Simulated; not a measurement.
# Electron bands of SnO₂

SnO₂, hexagonal, space group P6₃/mmc (No. 194), with a = 3.191 Å and c = 12.585 Å. The plot shows bands calculated with the r²SCAN functional (a plane-wave cutoff of 600 eV and 9 × 9 × 2 k-points). Dots are the computed points. Zero is the top of the valence band.

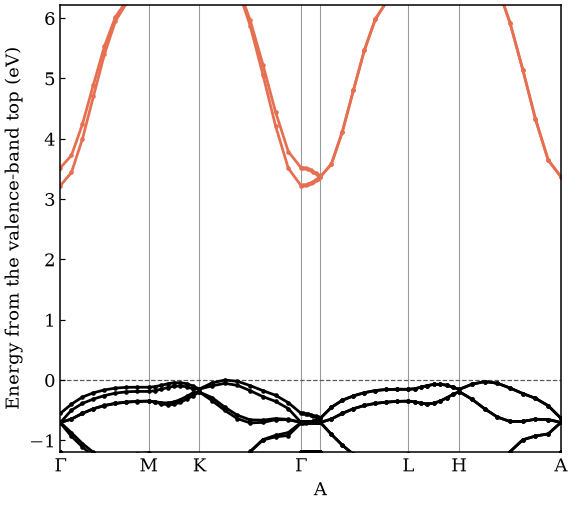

**Where on the path is the highest filled state?** Between K and Γ (about 25 % of the way from K).

**Where does the lowest empty state lie?** At Γ.

**Is the gap on this path direct, and how large is it?** Indirect, 3.22 eV; the smallest vertical gap is 3.77 eV.

Spin–orbit coupling is left out; with Sn in the crystal it would split and shift some of these bands, gaps included. SnO₂ normally takes another structure (P4₂/mnm).

Cost of the run (SCF, dense-mesh levels and bands, from a saved state, r2SCAN, SnO2, 6 atoms, k-mesh 9×9×2, cutoff 600 eV, dense mesh 18×18×4): 17 s of wall time on 4 threads of Arm Neoverse V1, shared host. The earlier runs whose files it reads are not counted.
